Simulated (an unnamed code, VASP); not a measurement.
## PbS (Galena): VASP beside the unnamed code

Aim: how closely do two programs agree when they are given the same cell, functional and k mesh?

Method: plane waves, with VASP 6.6.1 beside it; elastic constants at LDA, in the unnamed code.

The database entry behind the starting cell differs from later determinations by our own check (about 0.1 % short), so it need not match the best structure at ambient conditions.

## 1. The starting structure

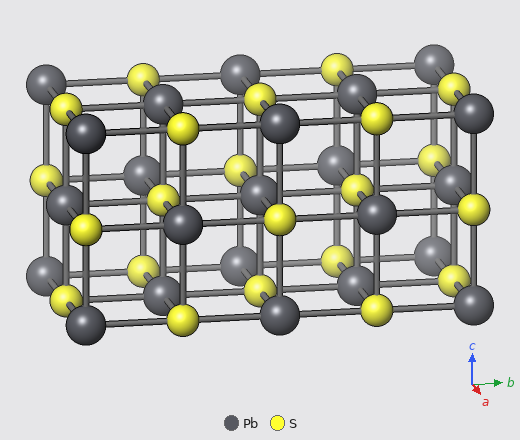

The starting structure, seen slightly off an axis (lead dark grey, sulfur yellow). 1×2×1 cells are drawn. This picture shows the conventional cell, with its axes. Some periodic images of atoms are drawn too.

## 2. VASP: elastic constants, LDA

Elastic constants are differences of stresses under small strains, so they test the stress and the mesh.

Lines of VASP's logs that name or quote its potential files are left out.

Contents of INCAR:

```
SYSTEM = PbS
PREC = Accurate
ENCUT = 700
EDIFF = 1E-08
NELM = 100
ISMEAR = 0
SIGMA = 0.03
LREAL = .FALSE.
ALGO = Normal
GGA = CA
NBANDS = 16
LORBIT = 11
LWAVE = .FALSE.
LCHARG = .FALSE.
KPAR = 4
IBRION = 6
NFREE = 2
POTIM = 0.015
ISIF = 3
NSW = 1
```

Contents of POSCAR:

```
PbS
1.0
    0.0000000000      2.9220768133      2.9220768133
    2.9220768133      0.0000000000      2.9220768133
    2.9220768133      2.9220768133      0.0000000000
Pb S
1 1
Direct
    0.0000000000      0.0000000000      0.0000000000
    0.5000000000      0.5000000000      0.5000000000
```

Contents of KPOINTS:

```
Automatic mesh
0
Gamma
8 8 8
0 0 0
```

Potentials, in the order of the species: Pb_d and S (LDA family, release 64).

Run with:

```sh
$ mpirun -np 4 vasp_std
```

Numbers of over 12 decimals in the logs are rounded to 6 here.

What it wrote:

```text
[banner, memory and clock lines left out]
running    4 mpi-ranks, on    1 nodes
 distrk:  each k-point on    1 cores,    4 groups
 distr:  one band on    1 cores,    1 groups

 POSCAR found type information on POSCAR PbS
 POSCAR found :  2 types and       2 ions
 LDA part: xc-table for (Slater(with rela. corr.)+CA(PZ))
 , standard interpolation
 POSCAR, INCAR and KPOINTS ok, starting setup
 FFT: planning ... GRIDC
 FFT: planning ... GRID_SOFT
 FFT: planning ... GRID
 WAVECAR not read
 entering main loop
       N       E                     dE             d eps       ncg     rms          rms(c)
DAV:   1     0.169204841107E+03    0.16920E+03   -0.11679E+04   928   0.167E+03
DAV:   2     0.234350904487E+01   -0.16686E+03   -0.16175E+03   992   0.376E+02
DAV:   3    -0.101205589843E+02   -0.12464E+02   -0.12381E+02  1256   0.992E+01
DAV:   4    -0.104124025185E+02   -0.29184E+00   -0.29171E+00  1112   0.170E+01
DAV:   5    -0.104233872427E+02   -0.10985E-01   -0.10985E-01  1384   0.304E+00    0.483E+00
DAV:   6    -0.100111025591E+02    0.41228E+00   -0.12508E+00  1480   0.824E+00    0.342E+00
DAV:   7    -0.100029527538E+02    0.81498E-02   -0.10128E-01  1200   0.173E+00    0.182E+00
DAV:   8    -0.999969368030E+01    0.32591E-02   -0.10720E-02  1232   0.109E+00    0.133E-01
DAV:   9    -0.999934087540E+01    0.35280E-03   -0.22288E-03  1488   0.385E-01    0.703E-02
DAV:  10    -0.999935823317E+01   -0.17358E-04   -0.14073E-04  1144   0.813E-02    0.314E-02
DAV:  11    -0.999935749229E+01    0.74089E-06   -0.10252E-05  1328   0.340E-02    0.101E-02
DAV:  12    -0.999935710035E+01    0.39194E-06   -0.14645E-06  1256   0.198E-02    0.348E-03
DAV:  13    -0.999935706356E+01    0.36783E-07   -0.34553E-07  1184   0.314E-03    0.240E-03
DAV:  14    -0.999935706420E+01   -0.63255E-09   -0.10632E-08  1032   0.850E-04
   1 F= -.99993571E+01 E0= -.99992659E+01  d E =-.182352E-03
[... from here on, the cycles between the ionic steps are left out ...]
   2 F= -.99947336E+01 E0= -.99947190E+01  d E =-.292164E-04
   3 F= -.99928651E+01 E0= -.99927634E+01  d E =-.203486E-03
   9 F= -.99989012E+01 E0= -.99988517E+01  d E =-.990000E-04
  10 F= -.99989012E+01 E0= -.99988517E+01  d E =-.989962E-04
  11 F= -.99989012E+01 E0= -.99988517E+01  d E =-.990117E-04
  12 F= -.99989012E+01 E0= -.99988517E+01  d E =-.989955E-04
  13 F= -.99989012E+01 E0= -.99988517E+01  d E =-.990046E-04
  14 F= -.99993845E+01 E0= -.99993306E+01  d E =-.107804E-03
  15 F= -.99993845E+01 E0= -.99993306E+01  d E =-.107769E-03
  16 F= -.99993840E+01 E0= -.99993301E+01  d E =-.107800E-03
 Finite differences progress:
  Degree of freedom:   8/  8
  Displacement:        1/  2
  Total:              15/ 16
 bond charge predicted
       N       E                     dE             d eps       ncg     rms          rms(c)
DAV:   1    -0.999560062605E+01    0.37834E-02   -0.74014E-01  1888   0.329E+00    0.242E-01
DAV:   2    -0.999955295250E+01   -0.39523E-02   -0.42257E-02  2608   0.137E+00    0.696E-02
DAV:   3    -0.999943321084E+01    0.11974E-03   -0.61074E-04  2312   0.144E-01    0.443E-02
DAV:   4    -0.999938210331E+01    0.51108E-04   -0.30691E-04  2456   0.851E-02    0.172E-02
DAV:   5    -0.999938511579E+01   -0.30125E-05   -0.62426E-05  2232   0.427E-02    0.187E-02
DAV:   6    -0.999938411626E+01    0.99953E-06   -0.52884E-06  2336   0.136E-02    0.119E-02
DAV:   7    -0.999938402793E+01    0.88322E-07   -0.55876E-07  2464   0.512E-03    0.405E-03
DAV:   8    -0.999938402427E+01    0.36598E-08   -0.89080E-08  2360   0.151E-03
  17 F= -.99993840E+01 E0= -.99993302E+01  d E =-.107741E-03
 Finite differences progress:
  Degree of freedom:   8/  8
  Displacement:        2/  2
  Total:              16/ 16
```

OUTCAR, selected parts (step 2):

```text
ion  position               nearest neighbor table
   1  0.000  0.000  0.000-   2 2.92   2 2.92   2 2.92   2 2.92   2 2.92   2 2.92
   2  0.500  0.500  0.500-   1 2.92   1 2.92   1 2.92   1 2.92   1 2.92   1 2.92

  LATTYP: Found a face centered cubic cell.
 ALAT       =     5.8441536266

 Subroutine GETGRP returns: Found 48 space group operations
 (whereof 48 operations were pure point group operations)

The static configuration has the point symmetry O_h .

 Found     29 irreducible k-points:

   k-points           NKPTS =     29   k-points in BZ     NKDIM =     29   number of bands    NBANDS=     16

   dimension x,y,z NGX =    36 NGY =   36 NGZ =   36
   dimension x,y,z NGXF=    72 NGYF=   72 NGZF=   72

   ENCUT  =  700.0 eV  51.45 Ry    7.17 a.u.   8.91  8.91  8.91*2*pi/ulx,y,z

   NELECT =      20.0000    total number of electrons

 k-points in reciprocal lattice and weights: Automatic mesh
   0.00000000  0.00000000  0.00000000       0.002
   0.12500000  0.00000000  0.00000000       0.016
   0.25000000  0.00000000  0.00000000       0.016
   0.37500000  0.00000000  0.00000000       0.016
   0.50000000  0.00000000  0.00000000       0.008
   0.12500000  0.12500000  0.00000000       0.012
   0.25000000  0.12500000  0.00000000       0.047
   0.37500000  0.12500000  0.00000000       0.047
   0.50000000  0.12500000  0.00000000       0.047
[...]
-0.37500000  0.50000000  0.12500000       0.023
  -0.25000000  0.50000000  0.25000000       0.012

 average (electrostatic) potential at core
       1 -91.1238       2 -85.6714

 E-fermi :   6.2743

 k-point     1 :       0.0000    0.0000    0.0000
  band No.  band energies     occupation
    ...
      6      -7.7874      2.00000
      7       0.2020      2.00000
      8       3.8111      2.00000
      9       3.8116      2.00000
     10       3.8116      2.00000
     11      11.3992      0.00000
     12      11.3992      0.00000
     13      11.4020      0.00000
     14      12.7318      0.00000
     15      12.7343      0.00000
    ...

 k-point     2 :       0.1250    0.0000    0.0000
  band No.  band energies     occupation
    ...
      6      -7.6414      2.00000
      7      -0.3293      2.00000
      8       3.8579      2.00000
      9       3.8583      2.00000
     10       4.2124      2.00000
     11      10.0873      0.00000
     12      10.5500      0.00000
     13      10.5519      0.00000
     14      12.6805      0.00000
     15      13.1247      0.00000
    ...

 k-point     3 :       0.2500    0.0000    0.0000
  band No.  band energies     occupation
    ...
      6      -7.2320      2.00000
      7      -1.4305      2.00000
      8       3.9910      2.00000
      9       3.9914      2.00000
     10       4.9459      2.00000
     11       8.4111      0.00000
     12       9.2660      0.00000
     13       9.2671      0.00000
     14      12.8601      0.00000
     15      13.9958      0.00000
    ...

  Total        0.0467814      0.0425872      0.0425872      0.0000000      0.0000000      0.0000000
  in kB        1.5020307      1.3673664      1.3673664      0.0000000      0.0000000      0.0000000
  external PRESSURE =       1.4122545 kB  Pullay stress =       0.0000000 kB

  energy-cutoff  :      700.00
  volume of cell :       49.90
      direct lattice vectors                 reciprocal lattice vectors
     0.000000000  2.922076813  2.922076813    -0.171111176  0.171111176  0.171111176
     2.922076813  0.000000000  2.922076813     0.171111176 -0.171111176  0.171111176
     2.922076813  2.922076813  0.000000000     0.171111176  0.171111176 -0.171111176

 POSITION                                       TOTAL-FORCE (eV/Angst)
 -----------------------------------------------------------------------------------
      0.00000      0.00000      0.00000         0.002678      0.000000      0.000000
      2.90708      2.92208      2.92208        -0.002678      0.000000      0.000000
 -----------------------------------------------------------------------------------
    total drift:                               -0.000066      0.000000      0.000000

  FREE ENERGIE OF THE ION-ELECTRON SYSTEM (eV)
  ---------------------------------------------------
  free  energy   TOTEN  =        -9.9993840243 eV

  energy  without entropy=       -9.9992762829  energy(sigma->0) =       -9.99933015

  SYMMETRIZED ELASTIC MODULI (kBar)
 Direction    XX          YY          ZZ          XY          YZ          ZX
 --------------------------------------------------------------------------------
 XX        1583.6558    113.0147    113.0147     -0.0000     -0.0000      0.0000
 YY         113.0147   1583.6558    113.0147     -0.0000      0.0000     -0.0000
 ZZ         113.0147    113.0147   1583.6558      0.0000     -0.0000     -0.0000
 XY          -0.0000     -0.0000      0.0000    137.6056      0.0000     -0.0000
 YZ          -0.0000      0.0000     -0.0000      0.0000    137.6056      0.0000
 ZX           0.0000     -0.0000     -0.0000     -0.0000      0.0000    137.6056
 --------------------------------------------------------------------------------

 Eigenvectors and eigenvalues of the dynamical matrix
 ----------------------------------------------------

   1 f  =    0.005274 THz     0.033134 2PiTHz    0.175905 cm-1     0.021809 meV
             X         Y         Z           dx          dy          dz
      0.000000  0.000000  0.000000     0.000000   -0.932130    0.000000
      2.922077  2.922077  2.922077     0.000000   -0.362124    0.000000

   2 f  =    0.005274 THz     0.033134 2PiTHz    0.175905 cm-1     0.021809 meV
             X         Y         Z           dx          dy          dz
      0.000000  0.000000  0.000000    -0.932130    0.000000    0.000000
      2.922077  2.922077  2.922077    -0.362124    0.000000    0.000000

   3 f  =    0.005274 THz     0.033134 2PiTHz    0.175905 cm-1     0.021809 meV
             X         Y         Z           dx          dy          dz
      0.000000  0.000000  0.000000     0.000000    0.000000   -0.932130
      2.922077  2.922077  2.922077     0.000000    0.000000   -0.362124

   4 f/i=    1.239821 THz     7.790023 2PiTHz   41.355965 cm-1     5.127484 meV
             X         Y         Z           dx          dy          dz
      0.000000  0.000000  0.000000     0.000000    0.362124    0.000000
      2.922077  2.922077  2.922077     0.000000   -0.932130    0.000000

   5 f/i=    1.239821 THz     7.790023 2PiTHz   41.355965 cm-1     5.127484 meV
             X         Y         Z           dx          dy          dz
      0.000000  0.000000  0.000000     0.000000    0.000000   -0.362124
      2.922077  2.922077  2.922077     0.000000    0.000000    0.932130

   6 f/i=    1.239821 THz     7.790023 2PiTHz   41.355965 cm-1     5.127484 meV
             X         Y         Z           dx          dy          dz
      0.000000  0.000000  0.000000    -0.362124    0.000000    0.000000
      2.922077  2.922077  2.922077     0.932130    0.000000    0.000000

 ELASTIC MODULI CONTR FROM IONIC RELAXATION (kBar)
 Direction    XX          YY          ZZ          XY          YZ          ZX
 --------------------------------------------------------------------------------
 XX           0.0000      0.0000      0.0000      0.0000      0.0000      0.0000
 YY           0.0000      0.0000      0.0000      0.0000      0.0000      0.0000
 ZZ           0.0000      0.0000      0.0000      0.0000      0.0000      0.0000
 XY           0.0000      0.0000      0.0000      0.0000      0.0000      0.0000
 YZ           0.0000      0.0000      0.0000      0.0000      0.0000      0.0000
 ZX           0.0000      0.0000      0.0000      0.0000      0.0000      0.0000
 --------------------------------------------------------------------------------

 TOTAL ELASTIC MODULI (kBar)
 Direction    XX          YY          ZZ          XY          YZ          ZX
 --------------------------------------------------------------------------------
 XX        1583.6558    113.0147    113.0147     -0.0000     -0.0000      0.0000
 YY         113.0147   1583.6558    113.0147     -0.0000      0.0000     -0.0000
 ZZ         113.0147    113.0147   1583.6558      0.0000     -0.0000     -0.0000
 XY          -0.0000     -0.0000      0.0000    137.6056      0.0000     -0.0000
 YZ          -0.0000      0.0000     -0.0000      0.0000    137.6056      0.0000
 ZX           0.0000     -0.0000     -0.0000     -0.0000      0.0000    137.6056
 --------------------------------------------------------------------------------

 total charge
# of ion       s       p       d       tot
------------------------------------------
    1        1.480   0.553   9.846  11.879
    2        1.353   2.324   0.000   3.677
--------------------------------------------------
tot          2.834   2.877   9.846  15.557

[... 3 further parts left out ...]
```

[end of part 1 of 2]

[Lines on the potential files, build, host, timing and source positions are cut from VASP's logs without a mark.]

[Logs are printed without paths, hosts, clocks, repeated set-up lines and the standing remarks that a program may print on its own settings, such as how far it seeks lower states.]

[Hosts, paths, dates, database ids (printed as entryN), source tags and the programs' standing remarks are cut or masked in the printed files.]
